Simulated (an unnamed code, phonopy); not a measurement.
## HfN: optical frequency at Gamma without the LO-TO term against V/V0, fitted and tested on a withheld row

The database entry behind the starting cell differs from later determinations by our own check (about 0.3 % short), so it need not match the best structure at ambient conditions.

System: HfN, 1 Hf and 1 N in the cell, space group Fm-3m. Cell as run: a = 3.183, b = 3.183, c = 3.183 Å, angles 60.0, 60.0, 60.0°, 2 atoms. From the study “HfN (Fm-3m): a volume series of phonon spectra”.

Method: DFT PBEsol, scalar-relativistic, plane waves, PAW; PAW set soft_1 (unnamed code). Settings shared by all rows: cutoff 420 eV. The cell has an odd number of electrons and the run has no spin polarisation, so it is forced to be a metal; the real compound may order or distort.

Computed values, one withheld:

```tsv
V/V0	optical frequency at Gamma without the LO-TO term (cm⁻¹)
0.97	531.62
0.985	516.78
1	502.20
1.015	487.87
1.03	?
1.05	455.45
```

Q: What optical frequency at Gamma without the LO-TO term should the row at V/V0 = 1.03 hold? Fit a suitable law to the other rows.

**Law.** A mode with a constant Grüneisen parameter γ obeys ln ω = const − γ ln V, a straight line in u = ln(V/1.015). In symbols, ln ω = c0 + c1 u, with optical frequency at Gamma without the LO-TO term in cm⁻¹.

**Fit.** Least squares on 5 rows: the means are -0.0112674 for u and 6.21076 for ln ω; the sums about the means are Sxx = 0.00369282 and Sxy = -0.0072148. So c1 = Sxy/Sxx = -1.9537 and c0 = 6.21076 − c1 × (-0.0112674) = 6.18875.

```tsv
V/V0	u	ln ω	computed	fit	computed − fit
0.97	-0.045348	6.2759	531.62	532.374	-0.754
0.985	-0.030002	6.2476	516.78	516.650	0.130
1	-0.014889	6.2190	502.20	501.618	0.582
1.015	0	6.1900	487.87	487.237	0.633
1.05	0.033902	6.1213	455.45	456.010	-0.560
```

The slope gives γ = −c1 = 1.95: the frequency falls as the cell expands.

**Prediction.** At V/V0 = 1.03, u = 0.01467, the fit gives ln ω = 6.1601, so the law predicts 473.470 cm⁻¹. The computed value is 473.81 cm⁻¹, 0.340 above the prediction (0.1 % of it). The row lies between fitted rows, so this is an interpolation.

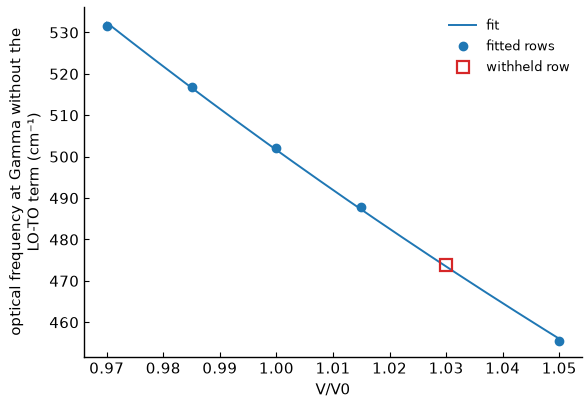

The rows, the fitted law and the withheld row.

Measured cost of this study's runs, whether or not they are used above (unnamed code, PBEsol, HfN, 2 atoms, cutoff 420 eV), all on 8 threads of Arm Neoverse V1, shared host:

| run | k-mesh | q-mesh | runs | wall time |
| --- | --- | --- | --- | --- |
| SCF | 8×8×8 | – | 1 | 1.3 s |
| cell relaxation | 16×16×16 | – | 2 | 3.2 to 3.5 s each |
| DFPT phonons | 16×16×16 | 4×4×4 | 6 | 4.6 to 4.8 min each |
| SCF | 16×16×16 | – | 5 | 0.88 to 1.8 s each |

[Logs are printed without paths, hosts, clocks, repeated set-up lines and the standing remarks that a program may print on its own settings, such as how far it seeks lower states.]

[Hosts, paths, dates, database ids (printed as entryN), source tags and the programs' standing remarks are cut or masked in the printed files.]

[A step with changed settings may run another functional than the one named; its input shows which.]
